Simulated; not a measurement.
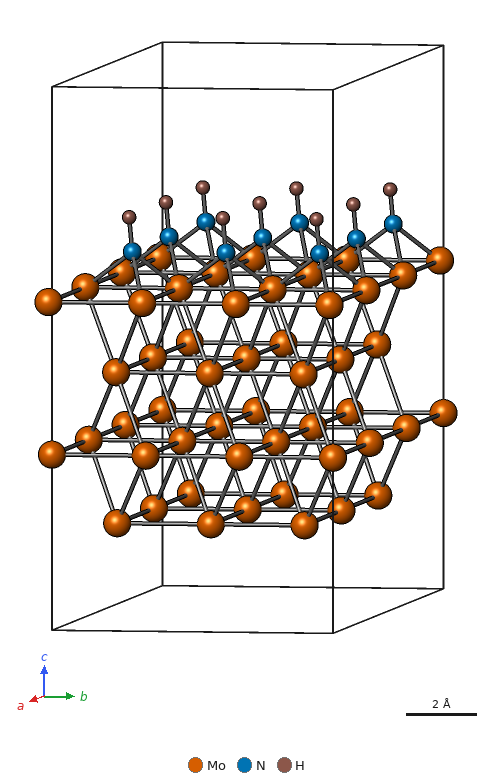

*The structure (ball-and-stick view of the 3 × 3 repeat of the cell, with the vacuum cut short, seen slightly off an axis). An atom can appear more than once, as a periodic image.*

**Run report: Mo₄HN, single-point calculation**

The run: single-point calculation of Mo₄HN (slab, 6 atoms in the cell). Method and program: DFT, PBEsol, plane waves, PAW, no spin polarisation.

The structure derives from an entry of the Crystallography Open Database.

**Input file**
```yaml
crystal:
  lattice:
    - [2.710059232, 0.0, 0.0]
    - [-0.9033530773, 2.5550683472, 0.0]
    - [0.0, 0.0, 26.6382622912]
  atoms:
    - { symbol: Mo, position: [0.5, 0.5, 0.3190898831] }
    - { symbol: Mo, position: [0.0, 0.0, 0.4021566415] }
    - { symbol: Mo, position: [0.50875838, 0.4922608764, 0.4853669553] }
    - { symbol: Mo, position: [0.0288112624, -0.0256968835, 0.5705042065] }
    - { symbol: "N", position: [0.3872501727, 0.616233853, 0.6161214411] }
    - { symbol: H, position: [0.409610963, 0.5916904424, 0.6543963055] }
basis:
  ecutwfc: 420
kpoints:
  mp_grid: { grid: [7, 7, 1] }
hamiltonian:
  xc: pbesol
scf:
  occupations: { method: gaussian, width: 0.1 }
output:
  forces: true
  eigenvalues: true
efield:
  axis: 3
  dipole_correction: true
  ramp_width: 0.04
```

Machine: 2 threads of AMD EPYC (Zen 5), 32 GiB of memory available, shared host.

Launched with:
```bash
dft run input.yaml --threads 2 --pin off --max-ram 5120MiB --backend cpu --events-out ev --progress --plain --runs-dir out
```

**What the program printed**
```
Engine: dft, x86_64-unknown-linux-gnu
Pseudopotentials: kind: paw
Pseudopotential: Mo, paw, valence charge 14, recommended cutoff 420 eV (normal), Mo.paw
Pseudopotential: N, paw, valence charge 5, recommended cutoff 420 eV (normal), N.paw
Pseudopotential: H, paw, valence charge 1, recommended cutoff 420 eV (normal), H.paw
Functional definition: PBEsol
  exchange = pbesol_x
  correlation = pbesol_c
Crystal: 6 atoms, lattice volume = 184.454 Å³
Basis set: ecut = 420 eV, 3671 PW (Γ), exchange–correlation on 40×40×360 points (8 copies of the dense FFT grid, shifted against one another)
Bands: 38, of which v1, the nominal top of the filled ones, is band 31 counted from 1 (30 counted from 0)
Symmetry: 1 space group operations
Space group: P1 (ITA 1), of the structure as read, at distance tolerance 5.7e-5 Å
k-points: 25 of 49 (time reversal used)
Non-local potential: Mo, projectors of the file, l = 0: 3, l = 1: 2, l = 2: 2, l = 3: 1
Non-local potential: N, projectors of the file, l = 0: 2, l = 1: 2, l = 2: 1
Non-local potential: H, projectors of the file, l = 0: 2, l = 1: 1
PAW form: soft (Blöchl's): semilocal exchange-correlation on the pseudo side does not see the compensation charge
PAW frozen core: Mo, regenerated for the run's functional, and the local potential with it (the file was generated under x = pbe(κ = 0.804, μ = 0.2195149727645171), c = pbe(β = 0.06672455060314922))
PAW frozen core: N, regenerated for the run's functional, and the local potential with it (the file was generated under x = pbe(κ = 0.804, μ = 0.2195149727645171), c = pbe(β = 0.06672455060314922))
PAW one-centre angular grid: Mo, 590 points (default); XC on 64 Gauss nodes
PAW one-centre angular grid: N, 110 points (default); XC on 64 Gauss nodes
PAW one-centre angular grid: H, 110 points (default); XC on 64 Gauss nodes
Initial density: superposition of atomic densities (neutral atoms: chi_scale 0, normalization atom), corrected by the library's trained network
Initial wavefunctions: pseudopotential atomic-orbital guess
Functional: x = pbesol(κ = 0.804, μ = 0.12345679012345678), c = pbesol(β = 0.046)
SCF iter   1: F=—  HF=-19983.343544 eV  |F-HF|=—  |Δ(HF+E_count)|=         —  Δρ=7.84e-3  dr2=1.24e-1  ethr=1.77e-3  p=0.102 e·Å  D=1.00e-1 V/Å  ΔV_dip=-2.67 eV  dr2_dipole=8.34e-4  V_vac-E_F(+/−)=2.22/4.89 eV  ⟨swp⟩=8.2  Hψ=4669  notcnv=0
efield: sawtooth ramp at fractional position 0.9667 (placed from the atoms, in the widest stretch of the axis that holds none; the zero of the levels goes with the place), width 0.0400; the density the first Hamiltonian is built on has a dipole p = 0.102 e·Å; the dipole correction subtracts the counter field D = 1.00e-1 V/Å, which shifts the + side's vacuum level by -2.67 eV against the − side's; the planar-averaged density in the ramp window peaks in size at 2.0e-5 e/Å³
preconditioner: auto → LDOS  [metal: Δε(μ)=0.017 eV  Ē_g=5.743 eV  σ=0.100 eV  W_gap=0.10  n_scr=18 (ndim 8)  ℏωp=15.0 eV  f_vac=0.564  D(μ)=3.83/eV (n_scr^D=16)  β→1.0]
SCF iter   2: F=—  HF=-19983.340509 eV  |F-HF|=—  |Δ(HF+E_count)|=   3.04e-3  Δρ=5.46e-3  dr2=9.40e-2  ethr=1.99e-4  p=0.102 e·Å  D=1.00e-1 V/Å  ΔV_dip=-2.67 eV  dr2_dipole=6.98e-4  V_vac-E_F(+/−)=2.09/4.76 eV  ⟨swp⟩=2.7  Hψ=2100  notcnv=0  defer=40
SCF iter   3: F=—  HF=-19983.326644 eV  |F-HF|=—  |Δ(HF+E_count)|=   1.39e-2  Δρ=1.68e-3  dr2=8.16e-3  ethr=1.52e-4  p=0.099 e·Å  D=9.68e-2 V/Å  ΔV_dip=-2.58 eV  dr2_dipole=4.54e-4  V_vac-E_F(+/−)=2.19/4.77 eV  ⟨swp⟩=2.1  Hψ=1389  notcnv=0  defer=40
SCF iter   4: F=—  HF=-19983.325590 eV  |F-HF|=—  |Δ(HF+E_count)|=   1.05e-3  Δρ=3.03e-4  dr2=4.50e-4  ethr=1.32e-5  p=0.098 e·Å  D=9.64e-2 V/Å  ΔV_dip=-2.57 eV  dr2_dipole=1.66e-5  V_vac-E_F(+/−)=2.18/4.74 eV  ⟨swp⟩=2.0  Hψ=1438  notcnv=0  defer=12
SCF iter   5: F=—  HF=-19983.325575 eV  |F-HF|=—  |Δ(HF+E_count)|=   1.47e-5  Δρ=1.06e-4  dr2=6.60e-5  ethr=7.26e-7  p=0.098 e·Å  D=9.62e-2 V/Å  ΔV_dip=-2.56 eV  dr2_dipole=8.98e-6  V_vac-E_F(+/−)=2.17/4.73 eV  ⟨swp⟩=2.1  Hψ=1324  notcnv=0  defer=12
SCF iter   6: F=—  HF=-19983.325564 eV  |F-HF|=—  |Δ(HF+E_count)|=   1.14e-5  Δρ=4.49e-5  dr2=1.26e-5  ethr=1.06e-7  p=0.098 e·Å  D=9.58e-2 V/Å  ΔV_dip=-2.55 eV  dr2_dipole=6.44e-7  V_vac-E_F(+/−)=2.17/4.72 eV  ⟨swp⟩=2.1  Hψ=1290  notcnv=0  defer=12
SCF iter   7: F=—  HF=-19983.325565 eV  |F-HF|=—  |Δ(HF+E_count)|=   9.14e-7  Δρ=1.15e-5  dr2=6.68e-7  ethr=2.03e-8  p=0.098 e·Å  D=9.57e-2 V/Å  ΔV_dip=-2.55 eV  dr2_dipole=6.37e-9  V_vac-E_F(+/−)=2.17/4.72 eV  ⟨swp⟩=2.0  Hψ=1302  notcnv=0  defer=12
SCF iter   8: F=—  HF=-19983.325565 eV  |F-HF|=—  |Δ(HF+E_count)|=   2.23e-7  Δρ=5.86e-6  dr2=1.96e-7  ethr=1.61e-10  p=0.097 e·Å  D=9.56e-2 V/Å  ΔV_dip=-2.55 eV  dr2_dipole=1.25e-8  V_vac-E_F(+/−)=2.17/4.72 eV  ⟨swp⟩=13.1  Hψ=4891  notcnv=0
SCF iter   9: F=-19983.325565 eV  HF=-19983.325565 eV  |F-HF|=4.71e-9  |Δ(HF+E_count)|=   1.19e-7  Δρ=2.23e-6  dr2=2.37e-8  ethr=1.61e-10  p=0.097 e·Å  D=9.56e-2 V/Å  ΔV_dip=-2.55 eV  dr2_dipole=7.86e-11  V_vac-E_F(+/−)=2.17/4.72 eV  ⟨swp⟩=5.6  Hψ=3554  notcnv=0
SCF 1 converged in 9 iterations: F = -19983.325565 eV  dr2 = 2.37e-8
  greatest PAW one-centre occupation: 0.999 electrons in one spin orbital (limit 2), on the Mo atom at site 0 (counted from 0), in its partial waves of l = 0
SCF converged after 9 iterations
Free energy (F): -19983.325565 eV
Harris-Foulkes:  -19983.325565 eV  (|F-HF|=4.71e-9)
Internal energy: -19983.306154 eV  (E = F + TS)
E sigma→0 (E₀):  -19983.315859 eV
Entropy (-TS):   -0.019411 eV (-3.235 meV/atom)
Fermi energy:    5.496017 eV
Dipole field:    D = 0.095599 V/Å  (p = 0.097449 e·Å, saw-weighted, corrected)
Work function:   Φ+ = 2.1700 eV   Φ− = 4.7166 eV
Levels:          The Fermi level and band energies are counted from a zero that moves with the ramp; work functions are not
--- Per-component energies (eV) ---
  E_band       = -1115.048112
  E_kinetic    = 1909.055896
  E_local      = -94075.106923  (includes V_loc(G=0)·N_el)
  E_nonlocal   = 625.742790
  E_hartree    = 46010.746708
  E_xc         = -796.769987
  E_vxc        = -999.769806  (∫ρ·V_xc dr)
  E_paw        = -12698.339978  (= ΣΔE_a)
  E_vpaw       = -600.439405  (= ΣTr[D̂ρ^β])
  E_aug_tail   = -0.001040  (compensation charges beyond the density's cutoff)
  E_efield     = 0.004658  (sawtooth field / dipole correction)
  E_vefield    = 3.990699  (∫n·V_field dr)
  E_ewald      = 39040.496425
  E_core_change = 0.865296  (= ΣΔE_core)
  E_smearing   = -0.019411  (= −TS)
  E_closure    = -0.000000  (closes the sum)
  Σ components = -19983.325565   (vs F -19983.325565, Δ=0.00e0)
--- Forces (eV/Å), atoms counted from 1 ---
  atom   1  Mo     0.00796518    -0.00559479     0.71415948
  atom   2  Mo    -0.01007924     0.00968059    -0.76826598
  atom   3  Mo    -0.03644260     0.03344474     0.12146602
  atom   4  Mo     0.09324469    -0.07025256    -0.06118067
  atom   5  N     -0.05273014     0.02515947    -0.02424064
  atom   6  H     -0.00196436     0.00756761     0.01799354
  max |Σ_I F_I| component: 6.82e-5 eV/Å
--- Band table (eV; the first three rows and the last of 25) ---
  k-point 0: bands = ["-55.8552", "-55.7166", "-55.4953", "-55.3957", "-30.3225", "-30.0244", "-29.5773", "-29.5228", "-29.3802", "-29.2689", "-29.1230", "-29.0811", "-29.0727", "-28.9161", "-28.9079", "-28.7553", "-11.3047", "-3.3723", "-1.1686", "0.0622", "0.4790", "0.7048", "2.2802", "2.4756", "3.1258", "3.1842", "3.7981", "3.9236", "4.0857", "4.2244", "4.6454", "5.0620", "6.2968", "6.6700", "6.7489", "6.7868", "6.9972", "7.0529"]
  k-point 1: bands = ["-55.8245", "-55.6836", "-55.4724", "-55.3733", "-30.2519", "-30.0157", "-29.7575", "-29.6187", "-29.3962", "-29.3531", "-29.2368", "-29.1841", "-29.1152", "-29.0234", "-28.9766", "-28.8240", "-11.1336", "-3.0353", "-0.6147", "0.3844", "0.7607", "1.0725", "2.3228", "2.5084", "2.8865", "3.1990", "3.5264", "3.7258", "3.9297", "4.0575", "4.6935", "5.1392", "5.6707", "6.3471", "6.6141", "6.7029", "6.9326", "7.1900"]
  k-point 2: bands = ["-55.7547", "-55.6067", "-55.4228", "-55.3225", "-30.2558", "-30.1098", "-30.0474", "-29.9456", "-29.6104", "-29.5084", "-29.4340", "-29.3607", "-29.2006", "-29.1441", "-29.0016", "-28.8551", "-10.7541", "-2.5440", "-0.3169", "0.5456", "1.1356", "1.6668", "2.2922", "2.5228", "2.6754", "2.9833", "3.2163", "3.4270", "3.8413", "3.9732", "4.5582", "6.4345", "6.5268", "6.7184", "6.9116", "7.0527", "7.2543", "7.5158"]
  k-point 24: bands = ["-55.6848", "-55.5353", "-55.3633", "-55.2618", "-30.5209", "-30.2822", "-30.1758", "-29.9784", "-29.8032", "-29.6271", "-29.5859", "-29.4695", "-29.2827", "-29.2231", "-29.1386", "-29.0044", "-10.4047", "-2.3309", "-0.4679", "0.7847", "1.1182", "1.4536", "2.2702", "2.4930", "2.6622", "2.8770", "3.1755", "3.3140", "3.6138", "4.0678", "4.5525", "6.1458", "6.3968", "6.6674", "6.9978", "7.8216", "8.0671", "8.6683"]
```

**Results in brief**

| quantity | value |
| --- | --- |
| outcome | converged |
| electrons treated | 62 |
| free energy | −19983.3256 eV |
| Fermi energy | 5.496 eV |
| gap on the k-point mesh | none (metallic) |
| largest force (length of the vector) | 0.768 eV/Å |
| wall time | 2.8 s (CPU time 5.5 s) |
| peak memory | 0.51 GiB |

**Remarks**

Settings chosen away from the usual ones: kpoints.mp_grid.grid set to [7, 7, 1] (from [11, 11, 1]). These settings are looser than, or depart from, a standard set-up, so the numbers are not reference values for this system.
